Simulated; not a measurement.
# Single-point calculation, with input and output: Li$_{3}$Bi

System: Li$_{3}$Bi (4 atoms in the cell).
Method: DFT PBE, scalar-relativistic, plane waves, PAW, no spin polarisation.

The structure derives from a Materials Project entry. Figures and captions count atoms from 1; the log counts them from 0 in places.

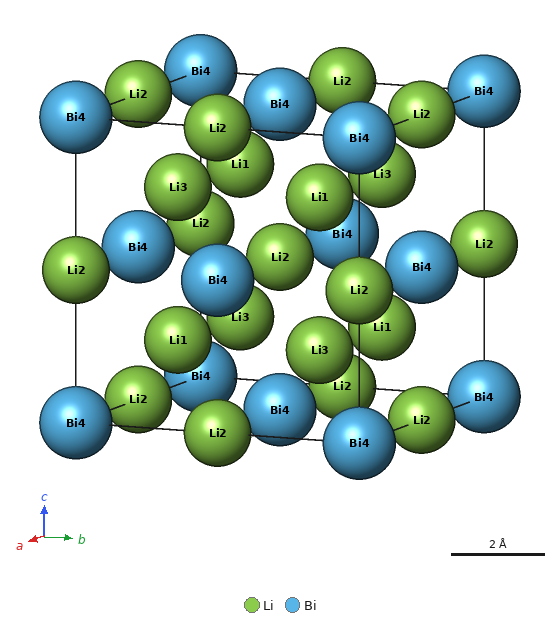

**Figure 1.** The structure as given in the input (spheres-only view of the cell 4 times as large as that of the calculation, set on its symmetry axes, seen slightly off an axis; atoms are numbered from 1 in the order of the input).

Input file
```yaml
crystal:
  lattice:
    - [0.0, 3.3454961995, 3.3454961995]
    - [3.3454961995, 0.0, 3.3454961995]
    - [3.3454961995, 3.3454961995, 0.0]
  atoms:
    - { symbol: Li, position: [0.75, 0.75, 0.75] }
    - { symbol: Li, position: [0.5, 0.5, 0.5] }
    - { symbol: Li, position: [0.25, 0.25, 0.25] }
    - { symbol: Bi, position: [0.0, 0.0, 0.0] }
basis:
  ecutwfc: 420
  fft_grid_basis: typed
kpoints:
  mp_grid: { grid: [10, 10, 10] }
hamiltonian:
  xc: pbe
  pseudopotentials: { kind: paw }
scf:
  occupations: { method: gaussian, width: 0.05 }
output:
  forces: true
  stress: true
  eigenvalues: true
  bader: true
  write_density: true
  volumetric_format: npy
  elf: true
```

Machine: 1 thread of Arm Neoverse V2, 112 GiB of memory available, shared host.

Launched with:
```bash
dft run input.yaml --threads 1 --pin off --max-ram 2560MiB --backend cpu --events-out ev --progress --plain --runs-dir out
```

Output
```
Engine: dft, aarch64-unknown-linux-gnu
Pseudopotentials: kind: paw
Pseudopotential: Li, paw, valence charge 3, recommended cutoff 420 eV (normal), Li.paw
Pseudopotential: Bi, paw, valence charge 15, recommended cutoff 420 eV (normal), Bi.paw
Functional definition: PBE
  parameter kappa = 0.804
  parameter beta = 0.06672455060314922
  exchange = pbe_x(kappa = kappa, mu = beta*pi^2/3)
  correlation = pbe_c(beta = beta)
Crystal: 4 atoms, lattice volume = 74.888 Å³
Basis set: ecut = 420 eV, 1459 PW (Γ), exchange–correlation on 64×64×64 points (8 copies of the dense FFT grid, shifted against one another)
Bands: 16, of which v1, the nominal top of the filled ones, is band 12 counted from 1 (11 counted from 0)
Symmetry: 48 space group operations
Space group: Fm-3m (ITA 225), of the structure as read, at distance tolerance 4.2e-5 Å
k-points: 47 of 1000
Non-local potential: Li, projectors of the file, l = 0: 3, l = 1: 2, l = 2: 1
Non-local potential: Bi, projectors of the file, l = 0: 2, l = 1: 2, l = 2: 2, l = 3: 2
PAW form: soft (Blöchl's): semilocal exchange-correlation on the pseudo side does not see the compensation charge
PAW one-centre angular grid: Li, 110 points (default); XC on 64 Gauss nodes
PAW one-centre angular grid: Bi, 590 points (default); XC on 64 Gauss nodes
Initial density: superposition of atomic densities (neutral atoms: chi_scale 0, normalization atom), corrected by the library's trained network
Initial wavefunctions: pseudopotential atomic-orbital guess
Functional: x = pbe(κ = 0.804, μ = 0.2195149727645171), c = pbe(β = 0.06672455060314922)
SCF iter   1: F=—  HF=-13012.798446 eV  |F-HF|=—  |Δ(HF+E_count)|=         —  Δρ=2.06e-3  dr2=7.03e-3  ethr=1.77e-3  ⟨swp⟩=5.5  Hψ=3433  notcnv=0
preconditioner: auto → none  [insulator: Δε(μ)=0.336 eV  Ē_g=7.568 eV  σ=0.050 eV  W_gap=1.00  n_scr=14 (ndim 8)  ℏωp=12.1 eV  f_vac=0.000  D(μ)=0.00/eV (n_scr^D=0)  ε∞_Penn≈3.6]
SCF iter   2: F=—  HF=-13012.794832 eV  |F-HF|=—  |Δ(HF+E_count)|=   3.61e-3  Δρ=7.04e-4  dr2=6.45e-4  ethr=2.93e-5  ⟨swp⟩=2.0  Hψ=1333  notcnv=0
SCF iter   3: F=—  HF=-13012.794745 eV  |F-HF|=—  |Δ(HF+E_count)|=   8.67e-5  Δρ=1.83e-4  dr2=3.87e-5  ethr=2.69e-6  ⟨swp⟩=2.0  Hψ=929  notcnv=0
SCF iter   4: F=—  HF=-13012.794774 eV  |F-HF|=—  |Δ(HF+E_count)|=   2.86e-5  Δρ=1.92e-4  dr2=6.90e-5  ethr=1.61e-7  ⟨swp⟩=2.6  Hψ=1209  notcnv=0
SCF iter   5: F=—  HF=-13012.794745 eV  |F-HF|=—  |Δ(HF+E_count)|=   2.89e-5  Δρ=2.60e-5  dr2=1.45e-6  ethr=1.61e-7  ⟨swp⟩=2.0  Hψ=1175  notcnv=0
SCF iter   6: F=-13012.794744 eV  HF=-13012.794744 eV  |F-HF|=4.55e-9  |Δ(HF+E_count)|=   4.79e-7  Δρ=1.93e-6  dr2=4.96e-9  ethr=4.17e-10  ⟨swp⟩=5.3  Hψ=3954  notcnv=0
SCF 1 converged in 6 iterations: F = -13012.794744 eV  dr2 = 4.96e-9
  greatest PAW one-centre occupation: 1.000 electrons in one spin orbital (limit 2), on the Li atom at site 2 (counted from 0), in its partial waves of l = 0
```

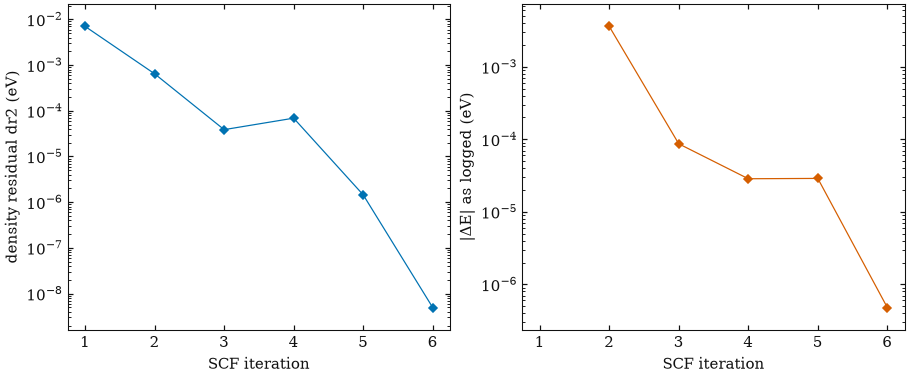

**Figure 2.** Convergence of the self-consistent field: density residual dr2 and size of the energy change against the SCF iteration. The residual falls almost steadily, with no more than small rises.

```
SCF converged after 6 iterations
Free energy (F): -13012.794744 eV
Harris-Foulkes:  -13012.794744 eV  (|F-HF|=4.55e-9)
Internal energy: -13012.794744 eV  (E = F + TS)
E sigma→0 (E₀):  -13012.794744 eV
Fermi energy:    6.299486 eV
--- Per-component energies (eV) ---
  E_band       = -385.205844
  E_kinetic    = 370.193875
  E_local      = -2045.850789  (includes V_loc(G=0)·N_el)
  E_nonlocal   = 457.808822
  E_hartree    = 671.848172
  E_xc         = -183.161447
  E_vxc        = -185.737424  (∫ρ·V_xc dr)
  E_paw        = -10727.351951  (= ΣΔE_a)
  E_vpaw       = -325.318835  (= ΣTr[D̂ρ^β])
  E_aug_tail   = -0.000404  (compensation charges beyond the density's cutoff)
  E_ewald      = -1556.281022
  E_smearing   = -0.000000  (= −TS)
  E_closure    = -0.000000  (closes the sum)
  Σ components = -13012.794744   (vs F -13012.794744, Δ=0.00e0)
--- Forces (eV/Å), atoms counted from 1 ---
  atom   1  Li    -0.00000000     0.00000000     0.00000000
  atom   2  Li     0.00000000    -0.00000000     0.00000000
  atom   3  Li    -0.00000000    -0.00000000    -0.00000000
  atom   4  Bi    -0.00000000     0.00000000     0.00000000
  max |Σ_I F_I| component: 4.16e-17 eV/Å
--- Stress (GPa, compression-positive) ---
        0.423952       0.000000       0.000000
        0.000000       0.423952       0.000000
       -0.000000       0.000000       0.423952
  P = ⅓ Tr σ = 0.4240 GPa (4.240 kbar)
--- Band table (eV; the first three rows and the last of 47) ---
  k-point 0: bands = ["-41.0239", "-40.2642", "-40.2575", "-15.7977", "-15.7977", "-15.7977", "-15.7756", "-15.7756", "-4.6160", "6.0990", "6.0990", "6.0990", "7.1095", "9.0276", "9.0276", "9.0276"]
  k-point 1: bands = ["-41.0239", "-40.2640", "-40.2577", "-15.7973", "-15.7972", "-15.7972", "-15.7756", "-15.7756", "-4.5767", "5.2148", "6.0021", "6.0021", "7.5875", "9.2015", "9.2015", "9.5080"]
  k-point 2: bands = ["-41.0238", "-40.2636", "-40.2582", "-15.7962", "-15.7961", "-15.7961", "-15.7755", "-15.7755", "-4.4685", "4.0438", "5.7965", "5.7965", "7.7688", "9.1785", "9.1785", "10.4090"]
  k-point 46: bands = ["-41.0235", "-40.2613", "-40.2606", "-15.7944", "-15.7915", "-15.7883", "-15.7774", "-15.7735", "-3.9612", "3.0321", "3.3940", "3.5985", "8.0347", "9.8765", "10.2996", "11.6473"]
--- Bader charges: 4 sites ---
  site symbol  charge [e]  shift [e]
     0     Li      0.8301     0.0005
     1     Li      0.8475     0.0001
     2     Li      0.8301     0.0005
     3     Bi     -2.5077     0.0011
  estimated error of the sums over rays = 6.5e-5 e
```

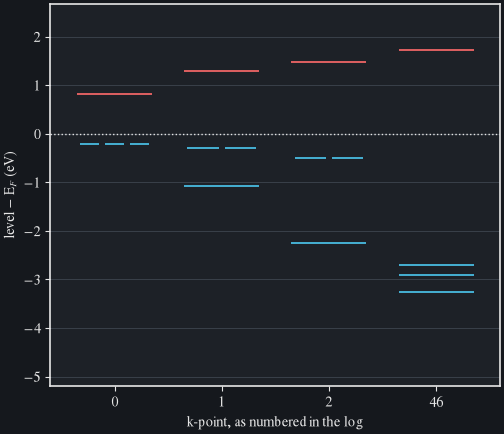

**Figure 3.** Kohn–Sham levels near the Fermi level (dotted) at the few k-points that the log prints; levels within 0.02 eV of each other stand side by side. Among these points the highest filled and lowest empty levels are 1.01 eV apart; the gap on the full mesh, 0.39 eV, has an edge at a point that isn't printed.

Key numbers

```tsv
quantity	value
outcome	converged
space group (tolerance 0.01 Å)	Fm-3m (225)
electrons treated	24
free energy	−13012.7947 eV
Fermi energy	6.299 eV
gap on the k-point mesh	0.39 eV
pressure	0.42 GPa
largest force (length of the vector)	under 0.001 eV/Å
wall time	22 s
peak memory	0.35 GiB
```

Remarks

Spin–orbit coupling is left out, which matters for Bi.
